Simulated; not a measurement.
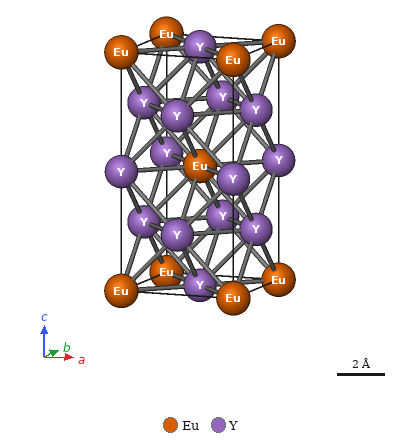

The structure (ball-and-stick view of the cell 2 times as large as that of the calculation, set on its symmetry axes, seen slightly off an axis). An atom can appear more than once, as a periodic image.

**Run report: EuY3, single-point calculation (part 1 of 2)**

EuY3 (I4/mmm, 4 atoms in the cell), computed with DFT PBEsol+U, spin-orbit coupling, plane waves, PAW, Ueff = 5 eV on Eu f.

The structure derives from a Materials Project entry. It belongs to a series of runs on one base structure; here: spin-orbit coupling, moments along [1, 1, 0].

**The input**
```yaml
crystal:
  lattice:
    - [-2.5743809743, 2.5743809743, 5.1585549485]
    - [2.5743809743, -2.5743809743, 5.1585549485]
    - [2.5743809743, 2.5743809743, -5.1585549485]
  atoms:
    - { symbol: Eu, position: [0.0, 0.0, 0.0], spin: 7.74, spin_axis: [1.0, 1.0, 0.0] }
    - { symbol: "Y", position: [0.75, 0.25, 0.5] }
    - { symbol: "Y", position: [0.25, 0.75, 0.5] }
    - { symbol: "Y", position: [0.5, 0.5, 0.0] }
basis:
  ecutwfc: 420
  ecutrho_ratio: 4
kpoints:
  mp_grid: { grid: [8, 8, 8] }
hamiltonian:
  xc: pbesol
  hubbard: { sites: [{ species: Eu, l: f, u_eff: 5.0 }] }
scf:
  occupations: { method: gaussian, width: 0.05 }
  lower_state_search: "off"
  convergence: { dr2_threshold: 1.0e-09 }
output:
  forces: true
  stress: true
  eigenvalues: true
  populations: true
  hubbard: { sites: [{ species: Eu, l: f }] }
magnetization:
  noncollinear: true
  spin_orbit: true
checkpoint:
  read: start.run
  write: ck
  compress: false
  write_wavefunctions: false
  write_every: 100000
```

Machine: 4 threads of Intel Xeon @ 2.90GHz (Ice Lake), 32 GiB of memory available, shared host.

Run as:
```bash
dft run input.yaml --threads 4 --pin off --max-ram 9216MiB --backend cpu --events-out ev --progress --plain --runs-dir out
```

**What the program printed**
```
Warning: output.stress: scf.convergence.dr2_threshold = 1e-9 eV is looser than the 4e-10 eV advised for a printed stress (1e-10 eV for each atom of the cell: 4). What an SCF threshold leaves in a stress goes as its square root, and in the free energy as the threshold itself, and one threshold admits the most on a small cell: of the crystals measured, under no hybrid functional and no lock of the moments, on runs that ended without the residual-converged pass, on stresses that held no estimate of that error, the worst erred by over 100 MPa in a component at 1e-7 eV an atom and by under 5 at 1e-10. Set scf.convergence.dr2_threshold to 4e-10 eV or tighter. The threshold is an SCF's pass mark: one that does not reach it within its budget of iterations ends unconverged, or closes short of it on a stop that the run arms, and scf.convergence.dr2_threshold's page says what that costs each kind of run
Warning: checkpoint.read: spin treatment differs: saved collinear, current noncollinear; the saved charge density seeds this run and the saved magnetisation is carried along the axis that this deck's starting moments share; the saved density holds an absolute magnetisation of 7.6e0 μB; saved orbitals are not carried; the saved PAW projector densities are carried along that axis; the saved DFT+U occupations are carried along that axis
Eu: projections on atomic orbitals take those of the free atom [Kr 4d10] 4f7 5s2 5p6 5d0 6s2, of charge +0.00 (hamiltonian.pseudopotentials.projection_atoms); the dataset's partial waves leave at most 9.9e-4 of an orbital's norm unspanned inside its sphere
Y: projections on atomic orbitals take those of the free atom [Ar 3d10] 4s2 4p6 4d1 5s2, of charge +0.00 (hamiltonian.pseudopotentials.projection_atoms); the dataset's partial waves leave at most 1.6e-8 of an orbital's norm unspanned inside its sphere
band count auto-derived: 64, from the close of a first SCF at 60 (N_el = 50.0; filled up to band 50; 60 by the electrons, moments and atoms)
Engine: dft, x86_64-unknown-linux-gnu
Pseudopotentials: kind: paw_fr
Pseudopotential: Eu, paw_fr, valence charge 17, recommended cutoff 420 eV (normal), Eu.paw#standard-fr
Pseudopotential: Y, paw_fr, valence charge 11, recommended cutoff 420 eV (normal), Y.paw#standard-fr
Functional definition: PBEsol
  exchange = pbesol_x
  correlation = pbesol_c
Crystal: 4 atoms, lattice volume = 136.752 Å³
Basis set: ecut = 420 eV, 2705 PW (Γ), exchange–correlation on 90×90×90 points (8 copies of the dense FFT grid, shifted against one another)
Bands: 60, of which v1, the nominal top of the filled ones, is band 50 counted from 1 (49 counted from 0)
Symmetry: 4 space group operations + 4 with time reversal
Magnetic group: BNS 69.524 (UNI 622), of the structure as read, at distance tolerance 5.2e-5 Å
k-points: 95 of 512 (time reversal used)
Projection manifold: j_resolved (fully-relativistic pseudo-atomic orbitals)
Non-local potential: Eu, projectors of the file, l = 0: 3, l = 1: 4, l = 2: 4, l = 3: 6
Non-local potential: Y, projectors of the file, l = 0: 3, l = 1: 4, l = 2: 4, l = 3: 2
PAW form: soft (Blöchl's): semilocal exchange-correlation on the pseudo side does not see the compensation charge
PAW frozen core: Eu, regenerated for the run's functional, and the local potential with it (the file was generated under x = pbe(κ = 0.804, μ = 0.2195149727645171), c = pbe(β = 0.06672455060314922))
PAW frozen core: Y, regenerated for the run's functional, and the local potential with it (the file was generated under x = pbe(κ = 0.804, μ = 0.2195149727645171), c = pbe(β = 0.06672455060314922))
PAW one-centre angular grid: Eu, 590 points (default); XC on 64 Gauss nodes
PAW one-centre angular grid: Y, 590 points (default); XC on 64 Gauss nodes
Initial density: read from a saved state, or passed on in memory by an earlier SCF of this step, an earlier step, the calling program or the single point that the run made first
Starting moments: Σ|m| = 7.74 μB on 1 of 4 sites; this step starts from the density that it was given
Initial wavefunctions: pseudopotential atomic-orbital guess
Functional: x = pbesol(κ = 0.804, μ = 0.12345679012345678), c = pbesol(β = 0.046)
iter 1 solved again at ethr=9.09e-6 eV; its pass at ethr=3.10e-3 eV (dr2=4.54e-3 eV) is discarded
SCF iter   1: F=—  HF=-20060.115221 eV  |F-HF|=—  |Δ(HF+E_count)|=         —  Δρ=4.03e-3  dr2=5.92e-3  dr2_m=1.28e-3  ethr=9.09e-6  |M|=7.55e0 ∫|m|=7.57e0 μB  |m|>n=0.0e0 m-floor=0.0e0 τ_xc=7.6e-15 mc-row=0.0e0  β_m=0.30  ⟨swp⟩=4.9  Hψ=48999  notcnv=0
preconditioner: auto → Kerker (q_TF=auto, 2.307 Å⁻¹)  [metal: Δε(μ)=0.003 eV  Ē_g=2.160 eV  σ=0.050 eV  W_gap=0.03  n_scr=30 (ndim 8)  ℏωp=13.5 eV  f_vac=0.000  D(μ)=7.69/eV (n_scr^D=68)]
spin=Noncollinear: Kerker preconditioning applied to the charge; magnetization (m_x, m_y, m_z) channels mix plain (no charge-response kernel on spin).
SCF iter   2: F=—  HF=-20060.127212 eV  |F-HF|=—  |Δ(HF+E_count)|=   1.20e-2  Δρ=3.10e-3  dr2=4.32e-3  dr2_m=1.08e-3  ethr=9.09e-6  |M|=7.54e0 ∫|m|=7.57e0 μB  |m|>n=0.0e0 m-floor=0.0e0 τ_xc=9.0e-5 mc-row=0.0e0  β_m=0.51  ⟨swp⟩=2.0  Hψ=7202  notcnv=0
SCF iter   3: F=—  HF=-20060.155009 eV  |F-HF|=—  |Δ(HF+E_count)|=   2.78e-2  Δρ=1.09e-3  dr2=1.25e-3  dr2_m=7.82e-5  ethr=8.63e-6  |M|=7.54e0 ∫|m|=7.56e0 μB  |m|>n=0.0e0 m-floor=0.0e0 τ_xc=3.5e-4 mc-row=0.0e0  β_m=0.59  ⟨swp⟩=3.0  Hψ=11573  notcnv=0
SCF iter   4: F=—  HF=-20060.157992 eV  |F-HF|=—  |Δ(HF+E_count)|=   2.98e-3  Δρ=4.49e-4  dr2=8.23e-5  dr2_m=1.30e-4  ethr=2.50e-6  |M|=7.53e0 ∫|m|=7.55e0 μB  |m|>n=0.0e0 m-floor=0.0e0 τ_xc=4.2e-4 mc-row=0.0e0  β_m=0.79  ⟨swp⟩=3.0  Hψ=11463  notcnv=0
SCF iter   5: F=—  HF=-20060.159490 eV  |F-HF|=—  |Δ(HF+E_count)|=   1.50e-3  Δρ=1.28e-4  dr2=4.51e-6  dr2_m=1.20e-5  ethr=1.65e-7  |M|=7.52e0 ∫|m|=7.55e0 μB  |m|>n=0.0e0 m-floor=0.0e0 τ_xc=4.9e-4 mc-row=0.0e0  β_m=0.89  ⟨swp⟩=3.4  Hψ=11564  notcnv=0
SCF iter   6: F=—  HF=-20060.159659 eV  |F-HF|=—  |Δ(HF+E_count)|=   1.69e-4  Δρ=5.56e-5  dr2=5.14e-7  dr2_m=2.56e-6  ethr=9.02e-9  |M|=7.52e0 ∫|m|=7.55e0 μB  |m|>n=0.0e0 m-floor=0.0e0 τ_xc=5.4e-4 mc-row=0.0e0  β_m=0.95  ⟨swp⟩=3.9  Hψ=12882  notcnv=0
SCF iter   7: F=—  HF=-20060.159668 eV  |F-HF|=—  |Δ(HF+E_count)|=   8.47e-6  Δρ=4.22e-5  dr2=2.54e-6  dr2_m=6.32e-7  ethr=1.03e-9  |M|=7.52e0 ∫|m|=7.55e0 μB  |m|>n=0.0e0 m-floor=0.0e0 τ_xc=5.6e-4 mc-row=0.0e0  β_m=0.97  ⟨swp⟩=3.7  Hψ=14472  notcnv=0
SCF iter   8: F=—  HF=-20060.159669 eV  |F-HF|=—  |Δ(HF+E_count)|=   1.38e-6  Δρ=1.95e-5  dr2=4.04e-7  dr2_m=2.17e-7  ethr=1.03e-9  |M|=7.52e0 ∫|m|=7.55e0 μB  |m|>n=0.0e0 m-floor=0.0e0 τ_xc=5.8e-4 mc-row=0.0e0  β_m=0.99  ⟨swp⟩=3.5  Hψ=11741  notcnv=0
SCF iter   9: F=—  HF=-20060.159670 eV  |F-HF|=—  |Δ(HF+E_count)|=   4.34e-7  Δρ=3.00e-6  dr2=4.04e-9  dr2_m=8.06e-9  ethr=8.08e-10  |M|=7.52e0 ∫|m|=7.55e0 μB  |m|>n=0.0e0 m-floor=0.0e0 τ_xc=5.9e-4 mc-row=0.0e0  β_m=0.98  ⟨swp⟩=3.0  Hψ=11136  notcnv=0
SCF iter  10: F=—  HF=-20060.159670 eV  |F-HF|=—  |Δ(HF+E_count)|=   3.52e-8  Δρ=4.86e-7  dr2=4.11e-10  dr2_m=1.88e-10  ethr=2.00e-12  |M|=7.52e0 ∫|m|=7.55e0 μB  |m|>n=0.0e0 m-floor=0.0e0 τ_xc=5.9e-4 mc-row=0.0e0  β_m=0.99  ⟨swp⟩=13.2  Hψ=35967  notcnv=0
SCF iter  11: F=-20060.159670 eV  HF=-20060.159670 eV  |F-HF|=2.55e-11  |Δ(HF+E_count)|=  4.33e-10  Δρ=8.66e-8  dr2=1.44e-11  dr2_m=1.73e-12  ethr=1.00e-12  |M|=7.52e0 ∫|m|=7.55e0 μB  |m|>n=0.0e0 m-floor=0.0e0 τ_xc=5.9e-4 mc-row=0.0e0  ⟨swp⟩=7.0  Hψ=25727  notcnv=0
SCF 1, on 60 bands, converged in 11 iterations: F = -20060.159670 eV; the run's SCF on all bands comes behind
  greatest PAW one-centre occupation: 0.993 electrons in one spin orbital (limit 2), on the Y atom at site 2 (counted from 0), in its partial waves of l = 0
The result of the SCF on 60 bands, without a stress, told ahead of the SCF on all bands, whose result is the run's:
SCF converged after 11 iterations
Magnetization: |M| = 7.5218 μB,  M = (+5.3187, +5.3187, -0.0000) μB
Absolute magnetization: 7.5472 μB (∫|m|, with the PAW one-centre terms)
  site 0: m = (+4.9387, +4.9387, -0.0000) μB, |m| = 6.9844 μB  (R = 1.50 Å)
  site 1: m = (+0.0521, +0.0521, -0.0000) μB, |m| = 0.0736 μB  (R = 1.50 Å)
  site 2: m = (+0.0521, +0.0521, -0.0000) μB, |m| = 0.0736 μB  (R = 1.50 Å)
  site 3: m = (+0.0360, +0.0360, -0.0000) μB, |m| = 0.0509 μB  (R = 1.50 Å)
Free energy (F): -20060.159670 eV
Harris-Foulkes:  -20060.159670 eV  (|F-HF|=2.55e-11)
Internal energy: -20060.150062 eV  (E = F + TS)
E sigma→0 (E₀):  -20060.154866 eV
Entropy (-TS):   -0.009608 eV (-2.402 meV/atom)
Fermi energy:    9.452208 eV
--- Per-component energies (eV) ---
  E_band       = -406.402593
  E_kinetic    = 1264.105782
  E_local      = -4017.941225  (includes V_loc(G=0)·N_el)
  E_nonlocal   = 634.720535
  E_hartree    = 1457.143117
  E_xc         = -687.996236
  E_vxc        = -792.895896  (∫ρ·V_xc dr)
  E_hubbard    = 0.209512  (on-site DFT+U / exact-exchange correction)
  E_vhub       = -16.891803  (the Hubbard potential's part of the band-sum identity)
  E_paw        = -14620.346956  (= ΣΔE_a)
  E_vpaw       = -391.786324  (= ΣTr[D̂ρ^β])
  E_aug_tail   = 0.000007  (compensation charges beyond the density's cutoff)
  E_ewald      = -4091.080773
  E_core_change = 1.036175  (= ΣΔE_core)
  E_smearing   = -0.009608  (= −TS)
  E_closure    = 0.000000  (closes the sum)
  Σ components = -20060.159670   (vs F -20060.159670, Δ=0.00e0)
--- Hubbard shell moments (per corrected site; Tr N, ν in electrons; μ in μ_B) ---
  shell 0: Tr N=6.9243  μ_S=(+4.8626, +4.8626, +0.0000)  μ_L=(-0.0112, -0.0112, +0.0000)  μ=(+4.8513, +4.8513, +0.0000)  ν=0.1940 along (+0.707, +0.707, +0.000)
--- Forces (eV/Å), atoms counted from 1 ---
  atom   1  Eu     0.00000000    -0.00000000     0.00000000
  atom   2  Y     -0.00000000     0.00000000    -0.00000000
  atom   3  Y      0.00000000    -0.00000000     0.00000000
  atom   4  Y      0.00000000     0.00000000     0.00000000
  max |Σ_I F_I| component: 4.20e-18 eV/Å
--- Band table (eV; the first three rows and the last of 95) ---
  k-point 0: bands = ["-33.2964", "-33.2722", "-33.2514", "-33.2239", "-33.2221", "-33.2048", "-30.9653", "-27.8701", "-14.3364", "-14.3263", "-14.3183", "-14.3099", "-14.1514", "-14.1419", "-12.9415", "-12.9395", "-12.9393", "-12.9209", "-12.8633", "-12.8420", "-12.8418", "-12.8393", "-12.6742", "-12.6719", "-12.6563", "-12.6464", "-12.0223", "-11.3054", "-8.7523", "-7.6234", "-7.0016", "-6.5195", "4.8062", "5.0453", "7.4892", "7.5647", "7.6958", "7.7512", "7.7609", "7.8895", "7.9399", "7.9667", "8.0682", "8.6210", "8.7344", "8.8407", "8.8473", "8.8611", "9.0249", "9.7122", "9.7126", "9.7870", "9.7872", "9.9442", "9.9448", "9.9912", "9.9919", "11.2101", "11.2565", "11.2692"]
  k-point 1: bands = ["-33.2928", "-33.2685", "-33.2538", "-33.2267", "-33.2232", "-33.2055", "-30.9653", "-27.8701", "-14.3298", "-14.3186", "-14.3157", "-14.3075", "-14.1622", "-14.1532", "-12.9465", "-12.9401", "-12.9226", "-12.8994", "-12.8786", "-12.8714", "-12.8181", "-12.8070", "-12.6923", "-12.6868", "-12.6694", "-12.6508", "-12.0207", "-11.3108", "-8.7530", "-7.6276", "-7.0110", "-6.5206", "5.0611", "5.3032", "7.4918", "7.5537", "7.6940", "7.7384", "7.8791", "7.8874", "8.0453", "8.0653", "8.1794", "8.7619", "8.9159", "8.9766", "8.9860", "9.0073", "9.1947", "9.2603", "9.3786", "9.4605", "9.5603", "9.8928", "9.9657", "10.0657", "10.1276", "10.9891", "11.2279", "11.2600"]
  k-point 2: bands = ["-33.2836", "-33.2597", "-33.2591", "-33.2334", "-33.2262", "-33.2081", "-30.9655", "-27.8701", "-14.3156", "-14.3082", "-14.3027", "-14.3002", "-14.1917", "-14.1844", "-12.9553", "-12.9398", "-12.9199", "-12.8893", "-12.8709", "-12.8663", "-12.7810", "-12.7702", "-12.7310", "-12.7261", "-12.6825", "-12.6626", "-12.0148", "-11.3154", "-8.7545", "-7.6339", "-7.0248", "-6.5232", "5.7679", "6.0151", "7.4940", "7.5452", "7.6939", "7.7288", "7.8833", "7.8886", "8.0595", "8.4269", "8.5237", "8.6001", "8.6088", "8.7000", "8.7802", "9.0262", "9.2507", "9.3650", "9.4030", "9.4069", "9.6746", "10.2625", "10.2759", "10.3555", "10.4984", "10.5280", "10.6020", "10.7459"]
```

The PBEsol+U single point with spin-orbit coupling behind this (4 atoms in its input) took 2.5 min of wall time on 4 threads of Intel Xeon Platinum 8375C (Ice Lake). The machine was shared, and the program was a development build.
